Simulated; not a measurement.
**Energy of TiSi along a strain of the cell**

System: TiSi (Amm2, 2 atoms in the cell).
Method: Kohn-Sham DFT of a periodic cell, PBEsol, built-in PAW, no spin polarisation.

The 5 runs differ only in the geometry, by a strain of the cell at fixed fractional positions. Against run 3, the strain is εxx = η and εyy = η. The structure derives from a Materials Project entry.

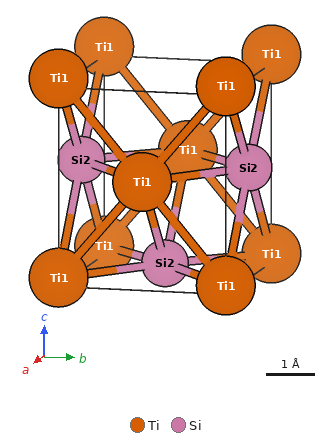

Figure 1. The structure of run 3 (ball-and-stick view of the cell 2 times as large as that of the calculation, set on its symmetry axes, seen slightly off an axis; atoms are numbered from 1 in the order of the input).

### Input of run 3
```yaml
crystal:
  lattice:
    - [3.83693849, 0.0, 0.0]
    - [0.0, 1.82476397, 2.139481]
    - [0.0, -1.82476397, 2.139481]
  atoms:
    - { symbol: Ti, position: [0.0, 0.044836, 0.044836] }
    - { symbol: Si, position: [0.5, 0.556664, 0.556664] }
hamiltonian:
  xc: pbesol
  pseudopotentials: { kind: paw }
kpoints:
  mp_grid: { grid: [6, 8, 8] }
scf:
  occupations: { method: fermi_dirac, width: 0.05 }
output:
  forces: true
  stress: true
  eigenvalues: true
```

Command:
```bash
dft run input.yaml --threads 2 --pin off --max-ram 5632MiB --backend cpu --events-out ev --progress --plain --runs-dir out
```

Lattice vectors (Å) and fractional positions of run 3:
```
   3.836938    0.000000    0.000000
   0.000000    1.824764    2.139481
   0.000000   -1.824764    2.139481
Ti  0.000000  0.044836  0.044836
Si  0.500000  0.556664  0.556664
```

Run 4 differs from it as follows:
```diff
-    - [3.83693849, 0.0, 0.0]
-    - [0.0, 1.82476397, 2.139481]
-    - [0.0, -1.82476397, 2.139481]
+    - [3.87492798, 0.0, 0.0]
+    - [0.0, 1.84283094, 2.139481]
+    - [0.0, -1.84283094, 2.139481]
```

### Results, with one run withheld

| run | strain parameter η (%) | free energy per atom, from the lowest run given (meV) | pressure (GPa) |
| --- | --- | --- | --- |
| 1 | −4.9505 | 30.93 | 9.83 |
| 2 | −2.9703 | 0.00 | 2.07 |
| 3 | 0.0000 | 7.80 | −6.97 |
| 4 | 0.9901 | ? | ? |
| 5 | 2.9703 | 67.94 | −13.55 |

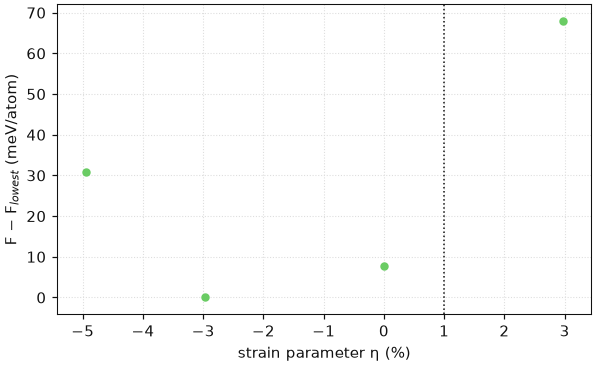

Figure 2. Free energy per atom of the runs given; the dotted line marks run 4.

What should run 4 give?

A quadratic polynomial in the coordinate, fitted to the 4 runs given, misses them by at most 1.67 meV per atom. With x = η + 1.2376, it reads F = −2.471 + 3.2183 x + 3.2353 x² (meV per atom). At run 4 it gives 20.75 meV per atom, and the run itself gives 22.70. The fit has its minimum at η = −1.7350 %. So low a polynomial doesn't follow these energies more closely.

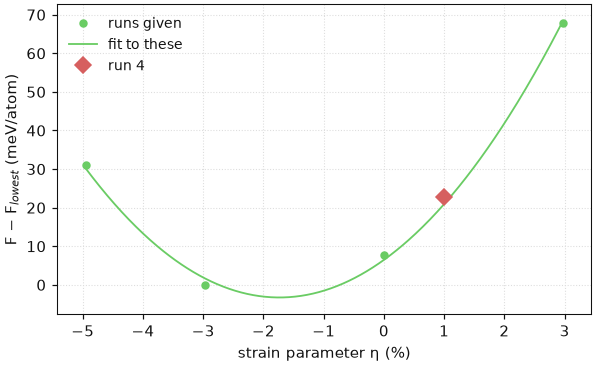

Figure 3. The fit and the withheld run.

### Output, shortened to warnings, some set-up lines, iterations and results (run 4)
```
Basis set: ecut = 420 eV, 581 PW (Γ), exchange–correlation on 54×40×40 points (8 copies of the dense FFT grid, shifted against one another)
Symmetry: 4 space group operations
k-points: 84 of 384 (time reversal used)
Initial density: superposition of atomic densities (neutral atoms: chi_scale 0, normalization atom), corrected by the library's trained network
[...]
SCF iter   1: F=—  HF=-3096.566365 eV  |F-HF|=—  |Δ(HF+E_count)|=         —  Δρ=7.33e-3  dr2=1.34e-2  ethr=1.77e-3  ⟨swp⟩=5.0  Hψ=5447  notcnv=0
SCF iter   2: F=—  HF=-3096.563334 eV  |F-HF|=—  |Δ(HF+E_count)|=   3.03e-3  Δρ=3.54e-3  dr2=3.37e-3  ethr=8.35e-5  ⟨swp⟩=2.0  Hψ=1983  notcnv=0
SCF iter   3: F=—  HF=-3096.562602 eV  |F-HF|=—  |Δ(HF+E_count)|=   7.32e-4  Δρ=2.34e-4  dr2=1.39e-5  ethr=2.11e-5  ⟨swp⟩=2.7  Hψ=1835  notcnv=0
SCF iter   4: F=—  HF=-3096.562551 eV  |F-HF|=—  |Δ(HF+E_count)|=   5.13e-5  Δρ=8.81e-5  dr2=4.71e-6  ethr=8.67e-8  ⟨swp⟩=2.1  Hψ=1465  notcnv=0
SCF iter   5: F=-3096.562549 eV  HF=-3096.562549 eV  |F-HF|=1.88e-8  |Δ(HF+E_count)|=   1.42e-6  Δρ=1.59e-5  dr2=3.49e-8  ethr=2.94e-8  ⟨swp⟩=2.0  Hψ=1324  notcnv=0
SCF iter   6: F=-3096.562549 eV  HF=-3096.562549 eV  |F-HF|=2.61e-9  |Δ(HF+E_count)|=   2.28e-8  Δρ=3.04e-6  dr2=3.33e-9  ethr=2.18e-10  ⟨swp⟩=1.8  Hψ=3177  notcnv=0
SCF 1 converged in 6 iterations: F = -3096.562549 eV  dr2 = 3.33e-9
SCF converged after 6 iterations
Free energy (F): -3096.562549 eV
Harris-Foulkes:  -3096.562549 eV  (|F-HF|=2.61e-9)
Internal energy: -3096.551547 eV  (E = F + TS)
E sigma→0 (E₀):  -3096.557048 eV
Entropy (-TS):   -0.011002 eV (-5.501 meV/atom)
Fermi energy:    12.624921 eV
--- Per-component energies (eV) ---
  E_band       = -139.327842
  E_kinetic    = 314.271491
  E_local      = -983.607147  (includes V_loc(G=0)·N_el)
  E_nonlocal   = 34.939250
  E_hartree    = 419.196012
  E_xc         = -152.680821
  E_vxc        = -170.067930  (∫ρ·V_xc dr)
  E_paw        = -1521.503799  (= ΣΔE_a)
  E_vpaw       = -173.253535  (= ΣTr[D̂ρ^β])
  E_aug_tail   = 0.000129  (compensation charges beyond the density's cutoff)
  E_ewald      = -1207.337607
  E_core_change = 0.170945  (= ΣΔE_core)
  E_smearing   = -0.011002  (= −TS)
  E_closure    = 0.000000  (closes the sum)
  Σ components = -3096.562549   (vs F -3096.562549, Δ=0.00e0)
--- Forces (eV/Å), atoms counted from 1 ---
  atom   1  Ti    -0.00000000     0.00000000     0.02911245
  atom   2  Si    -0.00000000     0.00000000    -0.02911228
  max |Σ_I F_I| component: 1.74e-7 eV/Å
--- Stress (GPa, compression-positive) ---
       -9.904580       0.000000      -0.000000
        0.000000      -8.958215       0.000000
       -0.000000       0.000000      -9.363918
  P = ⅓ Tr σ = -9.4089 GPa (-94.089 kbar)
```

Cost: 5 timed runs behind this (PBEsol single point; inputs of 2 atoms) took 1.4 to 1.9 s of wall time each (median 1.7 s), on 2 threads of Arm Neoverse V2. The hosts were shared, and the program was a development build.
